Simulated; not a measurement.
# CH₂BFN₂: one molecule under many settings

Aim: run CH₂BFN₂ under a spread of inputs, and see what each costs and gives.

The runs use an electronic-structure code, Gaussian basis; the settings change from run to run.

## 1. The geometry

The structure was relaxed beforehand with PBE0-D4 in a triple-zeta def2 set.

SMILES `N=C1NB1F`, 7 atoms, charge 0, spin multiplicity 1.

Atoms are counted from 1 here; the program's logs count them from 0.

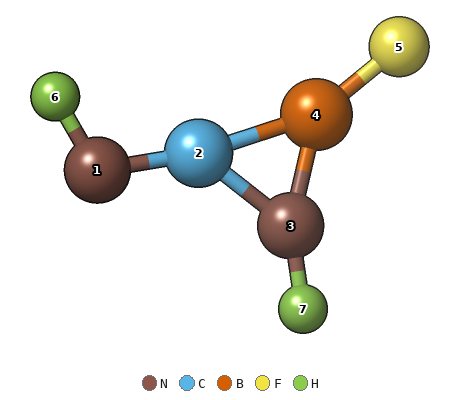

The structure; nitrogen brown, carbon blue, boron orange, fluorine yellow, hydrogen green; atoms are numbered from 1 in the order of the file.

## 2. SVWN5/def2-mTZVPP

This run has density fitting with def2-universal-jkfit, finite nuclei.

in.yaml

```yaml
crystal:
  periodic: [false, false, false]
  atoms:
    - {symbol: N, position_ang: [-0.818689, -0.082779, 1.491552]}
    - {symbol: C, position_ang: [-0.292286, 0.037947, 0.360580]}
    - {symbol: N, position_ang: [0.879481, -0.506765, -0.214890]}
    - {symbol: B, position_ang: [0.171646, 0.321020, -1.056728]}
    - {symbol: F, position_ang: [0.176767, 0.823278, -2.262361]}
    - {symbol: H, position_ang: [-1.671966, 0.466363, 1.546366]}
    - {symbol: H, position_ang: [1.616249, -1.127063, 0.089682]}
basis:
  gaussian: {orbitals: def2-mTZVPP, fitting: {mean_field: def2-universal-jkfit}, nuclear_model: gaussian}
hamiltonian: {xc: {name: SVWN5}}
output: {forces: true}
```

Command:

```
$ dft run in.yaml --threads 2 --pin off --events-out ev --progress --plain --max-ram 4352MiB
```

Output:

```text
Functional definition: SVWN5
  name "SVWN5"
  cite "Dirac, Proc. Camb. Phil. Soc. 26, 376 (1930) doi:10.1017/S0305004100016108"
  cite "Slater, Phys. Rev. 81, 385 (1951) doi:10.1103/PhysRev.81.385"
  cite "Vosko, Wilk & Nusair, Can. J. Phys. 58, 1200 (1980) doi:10.1139/p80-159"
  exchange = slater_x
  correlation = vwn5_c
417 factors; integrals over basis functions are off by at most 1.6e0 eV
mean field evaluation 1: about -7376.6156 eV, gradient 7.6e1 eV
mean field evaluation 2: about -7344.7234 eV, gradient 1.4e2 eV
mean field evaluation 4: about -7387.6677 eV, gradient 1.4e1 eV
mean field evaluation 8: about -7387.9910 eV, gradient 1.1e-1 eV
mean field -7387.99415560 eV, -271.5037774559 hartree, gradient 4.2e-5 eV, S^2 0.000000; 0 other end points of the search recorded, 0 dependent functions left out
the calculation of the forces begins
reference -7387.99418688 eV, -271.5037786055 hartree; 18, 18 occupied and 102, 102 virtual orbitals, 417 factors
Total energy: -7387.99418688 eV, -271.5037786055 hartree
Atom 0 at    -0.818689    -0.082779     1.491552 Å, force     0.339471    -0.227815     0.000047 eV/Å
Atom 1 at    -0.292286     0.037947     0.360580 Å, force    -0.009465     0.042949    -0.088095 eV/Å
Atom 2 at     0.879481    -0.506765    -0.214890 Å, force    -0.281500     0.263438    -0.175591 eV/Å
Atom 3 at     0.171646     0.321020    -1.056728 Å, force    -0.122054     0.089053    -0.019548 eV/Å
Atom 4 at     0.176767     0.823278    -2.262361 Å, force     0.054531    -0.043020     0.015942 eV/Å
Atom 5 at    -1.671966     0.466363     1.546366 Å, force    -0.405948     0.231223     0.098316 eV/Å
Atom 6 at     1.616249    -1.127063     0.089682 Å, force     0.424965    -0.355827     0.168928 eV/Å
Dipole moment:     0.213868    -0.055138    -0.209711 e Å
```

It took 0.75 s on 2 threads of Arm Neoverse V1, shared host.

Largest force 0.579 eV/Å, dipole 1.46 D.

## 3. wB97/STO-3G

Set apart from the defaults: a point charge of 2.00 e beside it, relativity set to scalar, the search for lower states set to off.

in.yaml, as its differences from that of step 2:

```diff
@@ -11,4 +11,5 @@
 basis:
-  gaussian: {orbitals: def2-mTZVPP, fitting: {mean_field: def2-universal-jkfit}, nuclear_model: gaussian}
-hamiltonian: {xc: {name: SVWN5}}
+  gaussian: {orbitals: STO-3G, point_charges: [{charge: 2.00, position_ang: [4.415, 0.319, -0.499]}]}
+hamiltonian: {xc: {name: wB97}, pseudopotentials: {relativity: scalar}}
+scf: {lower_state_search: off}
 output: {forces: true}
```

The command is unchanged.

Output:

```text
Functional definition: wB97
  name "wB97"
  cite "Chai & Head-Gordon, J. Chem. Phys. 128, 084106 (2008) doi:10.1063/1.2834918"
  cite "Becke, J. Chem. Phys. 107, 8554 (1997) doi:10.1063/1.475007"
  parameter omega = 0.4/bohr
  parameter cx1 = 1.13116
  parameter cx2 = -2.74915
  parameter cx3 = 12.0900
  parameter cx4 = -5.71642
  parameter css1 = -2.55352
  parameter css2 = 11.8926
  parameter css3 = -26.9452
  parameter css4 = 17.0927
  parameter cos1 = 3.99051
  parameter cos2 = -17.0066
  parameter cos3 = 1.07292
  parameter cos4 = 8.88211
  # The coefficients of nought are those of the uniform gas.
  exchange = spin_sum(e_x_unif_sr(omega)*poly(b97_u_x, 1, cx1, cx2, cx3, cx4)) + exact_x_lr(omega)
  correlation = spin_sum(e_c_pw_same_spin*poly(b97_u_same, 1, css1, css2, css3, css4))
      + integral(e_c_pw_opposite_spin*poly(b97_u_opposite, 1, cos1, cos2, cos3, cos4))
these checks for a lower state are left out or cut short: stability, starts, cluster_reference, orbital_swaps, neighbouring_geometries, increment
373 factors; integrals over basis functions are off by at most 6.5e-5 eV
146 factors; integrals over basis functions are off by at most 3.2e-6 eV
mean field evaluation 1: about -7342.1569 eV, gradient 3.0e1 eV
mean field evaluation 2: about -7343.3252 eV, gradient 2.7e1 eV
mean field evaluation 4: about -7345.1174 eV, gradient 1.9e0 eV
mean field evaluation 8: about -7345.0206 eV, gradient 1.1e-1 eV
mean field evaluation 16: about -7345.0207 eV, gradient 1.2e-5 eV
mean field -7345.02067277 eV, -269.9245310906 hartree, gradient 2.8e-6 eV, S^2 0.000000; 0 other end points of the search recorded, 0 dependent functions left out
the calculation of the forces begins
reference -7345.02066805 eV, -269.9245309170 hartree; 18, 18 occupied and 9, 9 virtual orbitals, 373 factors
Total energy: -7345.02066805 eV, -269.9245309170 hartree
Relativity: scalar
Atom 0 at    -0.818689    -0.082779     1.491552 Å, force     1.091877    -1.661840     2.495898 eV/Å
Atom 1 at    -0.292286     0.037947     0.360580 Å, force    -0.830822     1.150853    -1.610038 eV/Å
Atom 2 at     0.879481    -0.506765    -0.214890 Å, force     1.986941     0.031927    -0.281644 eV/Å
Atom 3 at     0.171646     0.321020    -1.056728 Å, force    -1.140771     0.644518    -1.256407 eV/Å
Atom 4 at     0.176767     0.823278    -2.262361 Å, force     0.177313    -0.067649     0.187315 eV/Å
Atom 5 at    -1.671966     0.466363     1.546366 Å, force    -1.979799     1.281113     0.043620 eV/Å
Atom 6 at     1.616249    -1.127063     0.089682 Å, force     0.707637    -1.431055     0.382097 eV/Å
Dipole moment:    -0.098238     0.140473    -0.298025 e Å
Checks for a lower state left out: stability, starts, cluster_reference, orbital_swaps, neighbouring_geometries, increment
```

Wall time 1.1 s (2 threads of Arm Neoverse V1, shared host).

Largest force 3.191 eV/Å, dipole 1.65 D.

## 4. revPBE0/cc-pVTZ

This run has multiplicity 3, coordinates scaled by 1.12, the search for lower states set to full.

in.yaml

```yaml
crystal:
  periodic: [false, false, false]
  atoms:
    - {symbol: N, position_ang: [-0.916932, -0.092713, 1.670538]}
    - {symbol: C, position_ang: [-0.327361, 0.042500, 0.403850]}
    - {symbol: N, position_ang: [0.985018, -0.567577, -0.240677]}
    - {symbol: B, position_ang: [0.192243, 0.359543, -1.183536]}
    - {symbol: F, position_ang: [0.197979, 0.922071, -2.533845]}
    - {symbol: H, position_ang: [-1.872602, 0.522326, 1.731929]}
    - {symbol: H, position_ang: [1.810198, -1.262310, 0.100443]}
basis:
  gaussian: {orbitals: cc-pVTZ}
magnetization: {spin_polarized: true, initial_magnetization: 2}
hamiltonian: {xc: {name: revPBE0}}
scf: {lower_state_search: full}
```

Same command.

Output:

```text
Functional definition: revPBE0
  name "revPBE0"
  cite "Zhang & Yang, Phys. Rev. Lett. 80, 890 (1998) doi:10.1103/PhysRevLett.80.890"
  cite "Adamo & Barone, J. Chem. Phys. 110, 6158 (1999) doi:10.1063/1.478522"
  cite "Perdew, Burke & Ernzerhof, Phys. Rev. Lett. 77, 3865 (1996) doi:10.1103/PhysRevLett.77.3865"
  parameter a = 0.25
  parameter kappa = 1.245
  parameter beta = 0.06672455060314922
  exchange = (1 - a)*pbe_x(kappa = kappa, mu = beta*pi^2/3) + a*exact_x
  correlation = pbe_c(beta = beta)
1007 factors; their error is unknown
mean field evaluation 1: about -7429.4892 eV, gradient 3.9e1 eV
mean field evaluation 2: about -7412.8133 eV, gradient 7.0e1 eV
mean field evaluation 4: about -7435.3209 eV, gradient 8.0e0 eV
mean field evaluation 8: about -7435.6069 eV, gradient 1.9e-1 eV
mean field evaluation 16: about -7435.6053 eV, gradient 2.3e-2 eV
mean field evaluation 32: about -7436.1196 eV, gradient 9.7e-1 eV
mean field evaluation 64: about -7317.9835 eV, gradient 1.2e2 eV
mean field evaluation 96: about -7436.2764 eV, gradient 2.4e-5 eV
mean field evaluation 128: about -7436.0238 eV, gradient 4.7e0 eV
mean field evaluation 160: about -7373.2495 eV, gradient 9.6e1 eV
mean field evaluation 192: about -6897.6526 eV, gradient 1.8e2 eV
mean field evaluation 224: about -7409.9790 eV, gradient 7.7e1 eV
mean field -7436.27636436 eV, -273.2781159009 hartree, gradient 2.1e-5 eV, S^2 2.012896; 11 other end points of the search recorded, 0 dependent functions left out
reference -7436.27639731 eV, -273.2781171118 hartree; 19, 17 occupied and 159, 161 virtual orbitals, 1007 factors
Total energy: -7436.27639731 eV, -273.2781171118 hartree
```

Run time: 30 s. Hardware: 2 threads of Arm Neoverse V1, shared host; peak memory 0.5 GiB.

⟨S²⟩ 2.013.

## 5. B97M-V/aug-cc-pVTZ

This run has charge -1, multiplicity 2.

in.yaml

```yaml
crystal:
  periodic: [false, false, false]
  atoms:
    - {symbol: N, position_ang: [-0.818689, -0.082779, 1.491552]}
    - {symbol: C, position_ang: [-0.292286, 0.037947, 0.360580]}
    - {symbol: N, position_ang: [0.879481, -0.506765, -0.214890]}
    - {symbol: B, position_ang: [0.171646, 0.321020, -1.056728]}
    - {symbol: F, position_ang: [0.176767, 0.823278, -2.262361]}
    - {symbol: H, position_ang: [-1.671966, 0.466363, 1.546366]}
    - {symbol: H, position_ang: [1.616249, -1.127063, 0.089682]}
basis:
  gaussian: {orbitals: aug-cc-pVTZ}
total_charge: -1
magnetization: {spin_polarized: true, initial_magnetization: 1}
hamiltonian: {xc: {name: B97M-V}}
output: {forces: true}
```

Launched as before.

Output:

```text
Functional definition: B97M-V
  name "B97M-V"
  cite "Mardirossian & Head-Gordon, J. Chem. Phys. 142, 074111 (2015) doi:10.1063/1.4907719"
  cite "Becke, J. Chem. Phys. 107, 8554 (1997) doi:10.1063/1.475007"
  cite "Vydrov & Van Voorhis, J. Chem. Phys. 133, 244103 (2010) doi:10.1063/1.3521275"
  # Of w^i u^j: cxij and so on, Table III.
  parameter cx00 = 1.000
  parameter cx01 = 1.308
  parameter cx02 = 1.901
  parameter cx10 = 0.416
  parameter cx11 = 3.070
  parameter css00 = 1.000
  parameter css02 = -1.855
  parameter css10 = -5.668
  parameter css32 = -20.497
  parameter css42 = -20.364
  parameter cos00 = 1.000
  parameter cos01 = 1.573
  parameter cos03 = -6.298
  parameter cos10 = 2.535
  parameter cos32 = -6.427
  parameter b = 6.0
  parameter c = 0.01
  gx(w, u) = cx00 + cx01*u + cx02*u^2 + (cx10 + cx11*u)*w
  gss(w, u) = css00 + css02*u^2 + css10*w + (css32*w^3 + css42*w^4)*u^2
  gos(w, u) = cos00 + cos01*u + cos03*u^3 + cos10*w + cos32*w^3*u^2
  exchange = spin_sum(e_x_unif_s*gx(b97_w, b97_u_x))
  correlation = spin_sum(e_c_pw_mod_same_spin*gss(b97_w, b97_u_same))
      + integral(e_c_pw_mod_opposite_spin*gos(b97_w_opposite, b97_u_opposite)) + vv10(b, c)
1176 factors; their error is unknown
mean field evaluation 1: about -7433.1215 eV, gradient 4.7e1 eV
mean field evaluation 2: about -7266.2281 eV, gradient 1.3e2 eV
mean field evaluation 4: about -7441.6500 eV, gradient 2.4e1 eV
mean field evaluation 8: about -7439.7838 eV, gradient 9.3e0 eV
mean field evaluation 16: about -7444.5477 eV, gradient 1.1e0 eV
mean field evaluation 32: about -7444.2271 eV, gradient 1.9e0 eV
mean field evaluation 64: about -7444.2886 eV, gradient 8.9e-4 eV
a density is far from that of the atoms, so the factors are made again for it
1667 factors; integrals over basis functions are off by at most 8.0e-4 eV
mean field -7444.52943598 eV, -273.5814106891 hartree, gradient 3.2e-5 eV, S^2 0.753009; 0 other end points of the search recorded, 0 dependent functions left out
the calculation of the forces begins
reference -7444.52949145 eV, -273.5814127274 hartree; 19, 18 occupied and 257, 258 virtual orbitals, 1667 factors
Total energy: -7444.52949145 eV, -273.5814127274 hartree
Atom 0 at    -0.818689    -0.082779     1.491552 Å, force    -0.076195    -0.115313     0.396866 eV/Å
Atom 1 at    -0.292286     0.037947     0.360580 Å, force     0.250624     0.034112    -0.483493 eV/Å
Atom 2 at     0.879481    -0.506765    -0.214890 Å, force     0.018928    -0.084520     0.176630 eV/Å
Atom 3 at     0.171646     0.321020    -1.056728 Å, force     0.019746    -0.063122     0.116801 eV/Å
Atom 4 at     0.176767     0.823278    -2.262361 Å, force    -0.067640     0.070621    -0.059785 eV/Å
Atom 5 at    -1.671966     0.466363     1.546366 Å, force    -0.090341     0.088377    -0.065860 eV/Å
Atom 6 at     1.616249    -1.127063     0.089682 Å, force    -0.055123     0.069843    -0.081159 eV/Å
Dipole moment:    -0.043479     0.165793    -0.327757 e Å
```

Run time: 3 min. Hardware: 2 threads of Arm Neoverse V1, shared host; peak memory 1.4 GiB.

Largest force 0.546 eV/Å, ⟨S²⟩ 0.753.

(Continued in part 2 of 2.)
